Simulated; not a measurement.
# C2H10AlNSi: one molecule under many settings, part 2 of 2

Gaussian basis; the settings change from run to run.

**8. SPW92/def2-TZVPP**

Set apart from the defaults: multiplicity 3, restricted open-shell orbitals, coordinates scaled by 0.96.

in.yaml

```yaml
crystal:
  periodic: [false, false, false]
  atoms:
    - {symbol: C, position_ang: [-1.949672, -0.132267, 1.142211]}
    - {symbol: Al, position_ang: [-0.134810, 0.352881, 1.142745]}
    - {symbol: C, position_ang: [1.112598, -0.871956, 0.339859]}
    - {symbol: N, position_ang: [0.956149, -0.743409, -1.056222]}
    - {symbol: Si, position_ang: [0.680710, 0.762877, -1.609110]}
    - {symbol: H, position_ang: [-2.193070, -0.742653, 0.323465]}
    - {symbol: H, position_ang: [-2.587152, 0.701779, 1.129736]}
    - {symbol: H, position_ang: [-2.179191, -0.675475, 2.013911]}
    - {symbol: H, position_ang: [0.374500, 1.499416, 2.020837]}
    - {symbol: H, position_ang: [2.110051, -0.727780, 0.648469]}
    - {symbol: H, position_ang: [0.841277, -1.847032, 0.632240]}
    - {symbol: H, position_ang: [1.374374, -1.424209, -1.603810]}
    - {symbol: H, position_ang: [1.772995, 1.685781, -1.670774]}
    - {symbol: H, position_ang: [-0.012649, 0.790034, -2.853798]}
    - {symbol: H, position_ang: [-0.187039, 1.323052, -0.571727]}
basis:
  gaussian: {orbitals: def2-TZVPP}
magnetization: {spin_polarized: false, initial_magnetization: 2}
hamiltonian: {xc: {name: SPW92}}
output: {forces: true}
```

On the command line:

```
dft run in.yaml --threads 4 --pin off --events-out ev --progress --plain --max-ram 10444MiB
```

The program printed:

```text
Functional definition: SPW92
  name "SPW92"
  cite "Dirac, Proc. Camb. Phil. Soc. 26, 376 (1930) doi:10.1017/S0305004100016108"
  cite "Slater, Phys. Rev. 81, 385 (1951) doi:10.1103/PhysRev.81.385"
  cite "Perdew & Wang, Phys. Rev. B 45, 13244 (1992) doi:10.1103/PhysRevB.45.13244"
  exchange = slater_x
  correlation = pw_c
1662 factors; their error is unknown
mean field evaluation 1: about -18073.9838 eV, gradient 1.1e2 eV
mean field evaluation 2: about -17859.0849 eV, gradient 2.5e2 eV
mean field evaluation 4: about -18093.0676 eV, gradient 5.9e1 eV
mean field evaluation 8: about -18103.9735 eV, gradient 1.1e1 eV
mean field evaluation 16: about -18101.5118 eV, gradient 2.2e1 eV
mean field evaluation 32: about -18104.5457 eV, gradient 6.3e-5 eV
mean field evaluation 64: about -18102.6939 eV, gradient 7.5e0 eV
mean field evaluation 96: about -18081.1444 eV, gradient 9.6e1 eV
mean field evaluation 128: about -18104.1873 eV, gradient 5.7e0 eV
mean field -18104.54572445 eV, -665.3297836718 hartree, gradient 1.9e-5 eV, S^2 2.000000; 10 other end points of the search recorded, 0 dependent functions left out
the calculation of the forces begins
reference -18104.54577568 eV, -665.3297855545 hartree; 29, 27 occupied and 288, 290 virtual orbitals, 1662 factors
Total energy: -18104.54577568 eV, -665.3297855545 hartree
Atom 0 at    -1.949672    -0.132267     1.142211 Å, force     0.446120    -0.435133    -0.059921 eV/Å
Atom 1 at    -0.134810     0.352881     1.142745 Å, force    -0.015787     1.070566     0.962611 eV/Å
Atom 2 at     1.112598    -0.871956     0.339859 Å, force    -0.941798    -0.886392    -1.150269 eV/Å
Atom 3 at     0.956149    -0.743409    -1.056222 Å, force     0.285602    -0.694529     2.802118 eV/Å
Atom 4 at     0.680710     0.762877    -1.609110 Å, force    -0.489445     3.216372    -2.133919 eV/Å
Atom 5 at    -2.193070    -0.742653     0.323465 Å, force    -0.492226    -1.081211    -1.504442 eV/Å
Atom 6 at    -2.587152     0.701779     1.129736 Å, force    -0.925445     1.692359    -0.116402 eV/Å
Atom 7 at    -2.179191    -0.675475     2.013911 Å, force    -0.328631    -0.956970     1.509698 eV/Å
Atom 8 at     0.374500     1.499416     2.020837 Å, force     0.556669     0.692021     0.518532 eV/Å
Atom 9 at     2.110051    -0.727780     0.648469 Å, force     1.657063     1.128092     0.976252 eV/Å
Atom 10 at     0.841277    -1.847032     0.632240 Å, force    -0.185126    -1.939348     0.374545 eV/Å
Atom 11 at     1.374374    -1.424209    -1.603810 Å, force     0.456596    -2.559120    -1.926488 eV/Å
Atom 12 at     1.772995     1.685781    -1.670774 Å, force     1.144448     0.747040     0.019968 eV/Å
Atom 13 at    -0.012649     0.790034    -2.853798 Å, force    -0.494719    -0.335705    -1.300147 eV/Å
Atom 14 at    -0.187039     1.323052    -0.571727 Å, force    -0.673318     0.341956     1.027865 eV/Å
Dipole moment:     0.133104    -0.504311    -0.175504 e Å
```

It took 21 s on 4 threads of Intel Xeon Platinum 8175M at 2.50GHz, shared host; peak memory 1.3 GiB.

Largest force 3.891 eV/Å, dipole 2.64 D.

**9. PBEsol/aug-cc-pVDZ**

This run has charge +1, multiplicity 2, D3(BJ) with three-body dispersion, the search for lower states set to full.

in.yaml

```yaml
crystal:
  periodic: [false, false, false]
  atoms:
    - {symbol: C, position_ang: [-2.030909, -0.137778, 1.189803]}
    - {symbol: Al, position_ang: [-0.140427, 0.367584, 1.190360]}
    - {symbol: C, position_ang: [1.158956, -0.908287, 0.354020]}
    - {symbol: N, position_ang: [0.995989, -0.774384, -1.100231]}
    - {symbol: Si, position_ang: [0.709073, 0.794663, -1.676156]}
    - {symbol: H, position_ang: [-2.284447, -0.773597, 0.336942]}
    - {symbol: H, position_ang: [-2.694950, 0.731020, 1.176808]}
    - {symbol: H, position_ang: [-2.269990, -0.703620, 2.097824]}
    - {symbol: H, position_ang: [0.390104, 1.561892, 2.105038]}
    - {symbol: H, position_ang: [2.197970, -0.758105, 0.675488]}
    - {symbol: H, position_ang: [0.876330, -1.923992, 0.658584]}
    - {symbol: H, position_ang: [1.431640, -1.483551, -1.670636]}
    - {symbol: H, position_ang: [1.846870, 1.756022, -1.740390]}
    - {symbol: H, position_ang: [-0.013176, 0.822952, -2.972707]}
    - {symbol: H, position_ang: [-0.194832, 1.378179, -0.595549]}
basis:
  gaussian: {orbitals: aug-cc-pVDZ}
total_charge: 1
magnetization: {spin_polarized: true, initial_magnetization: 1}
hamiltonian: {xc: {name: PBEsol}, dispersion: d3bjatm}
scf: {lower_state_search: full}
output: {forces: true}
```

Same command.

The program printed:

```text
Functional definition: PBEsol
  name "PBEsol"
  cite "Perdew et al., Phys. Rev. Lett. 100, 136406 (2008) doi:10.1103/PhysRevLett.100.136406"
  cite "Perdew, Burke & Ernzerhof, Phys. Rev. Lett. 77, 3865 (1996) doi:10.1103/PhysRevLett.77.3865"
  parent pbesol
  exchange = pbesol_x
  correlation = pbesol_c
2005 factors; their error is unknown
mean field evaluation 1: about -18097.9317 eV, gradient 8.7e1 eV
mean field evaluation 2: about -17829.6793 eV, gradient 1.8e2 eV
mean field evaluation 4: about -18125.8317 eV, gradient 4.4e1 eV
mean field evaluation 8: about -18136.4111 eV, gradient 5.6e0 eV
mean field evaluation 16: about -18136.6198 eV, gradient 2.7e0 eV
mean field evaluation 32: about -18136.6082 eV, gradient 1.4e-5 eV
mean field evaluation 64: about -18095.3683 eV, gradient 5.0e1 eV
mean field evaluation 96: about -18066.1567 eV, gradient 9.3e1 eV
mean field evaluation 128: about -18136.6260 eV, gradient 3.2e0 eV
mean field -18136.60820484 eV, -666.5080580933 hartree, gradient 6.2e-6 eV, S^2 0.752189; 7 other end points of the search recorded, 0 dependent functions left out
the calculation of the forces begins
reference -18136.60830012 eV, -666.5080615948 hartree; 28, 27 occupied and 185, 186 virtual orbitals, 2005 factors
Total energy: -18136.75721029 eV, -666.5135339426 hartree
Atom 0 at    -2.030909    -0.137778     1.189803 Å, force    -0.484057    -0.567825    -0.266311 eV/Å
Atom 1 at    -0.140427     0.367584     1.190360 Å, force     0.097843     1.242185     0.863224 eV/Å
Atom 2 at     1.158956    -0.908287     0.354020 Å, force    -1.128681    -0.833417    -1.886085 eV/Å
Atom 3 at     0.995989    -0.774384    -1.100231 Å, force     1.230542    -1.037304     2.472426 eV/Å
Atom 4 at     0.709073     0.794663    -1.676156 Å, force    -0.625127     2.344410    -1.056054 eV/Å
Atom 5 at    -2.284447    -0.773597     0.336942 Å, force    -0.003764    -0.328148    -0.471528 eV/Å
Atom 6 at    -2.694950     0.731020     1.176808 Å, force     0.019149     0.709687    -0.022003 eV/Å
Atom 7 at    -2.269990    -0.703620     2.097824 Å, force     0.179637    -0.265160     0.515141 eV/Å
Atom 8 at     0.390104     1.561892     2.105038 Å, force     0.092316    -0.020760    -0.064964 eV/Å
Atom 9 at     2.197970    -0.758105     0.675488 Å, force     0.519616     0.731671     0.418186 eV/Å
Atom 10 at     0.876330    -1.923992     0.658584 Å, force     0.220115    -0.671511    -0.068541 eV/Å
Atom 11 at     1.431640    -1.483551    -1.670636 Å, force    -0.196605    -1.087132    -0.581459 eV/Å
Atom 12 at     1.846870     1.756022    -1.740390 Å, force     0.495088     0.023305     0.127811 eV/Å
Atom 13 at    -0.013176     0.822952    -2.972707 Å, force    -0.193646    -0.195594    -0.273945 eV/Å
Atom 14 at    -0.194832     1.378179    -0.595549 Å, force    -0.222427    -0.044407     0.294101 eV/Å
Dipole moment:     0.260313    -0.379588    -0.351221 e Å
```

It took 25 s on 4 threads of Intel Xeon Platinum 8175M at 2.50GHz, shared host; peak memory 0.6 GiB.

Largest force 2.950 eV/Å, ⟨S²⟩ 0.752.

**10. All runs side by side**

```csv
level,charge,multiplicity,geometry,functions,energy (eV),time
RPBE/x2c-TZVPPall,0,1,relaxed,317,-18232.679,4.3 s
r2SCAN0/x2c-TZVPPall,0,3,relaxed,317,-18224.737,70 s
PBE0-DH/pcseg-2,-1,2,relaxed,298,-18218.472,22 s
BLYP/6-31++G**,0,3,relaxed,163,-18195.324,11 s
BLYP/pcseg-2,0,1,"relaxed, point charge",298,-18204.550,7 s
wB97X-V/cc-pVTZ,0,1,"relaxed, point charge",298,-18200.354,75 s
SPW92/def2-TZVPP,0,3,scaled,317,-18104.546,21 s
PBEsol/aug-cc-pVDZ,1,2,relaxed,213,-18136.757,25 s
```

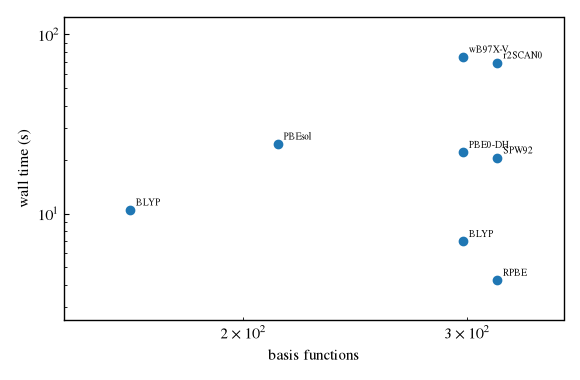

Wall time against the number of basis functions (shared host).

**11. Summary of results**

What follows sums up all 2 parts.

| quantity | value |
| --- | --- |
| runs | 8 |
| quickest | RPBE/x2c-TZVPPall, 4.3 s |
| slowest | wB97X-V/cc-pVTZ, 75 s |

**Reading.** The runs differ in state or geometry as well as level, so their energies can't be set against each other. wB97X-V/cc-pVTZ took 18 times as long as RPBE/x2c-TZVPPall. The jobs differ in tasks and options as well as level. At the PBE0-D4/def2-TZVP geometry and in the same state, the sound runs without point charges leave forces up to 0.58 eV/Å (RPBE/x2c-TZVPPall).
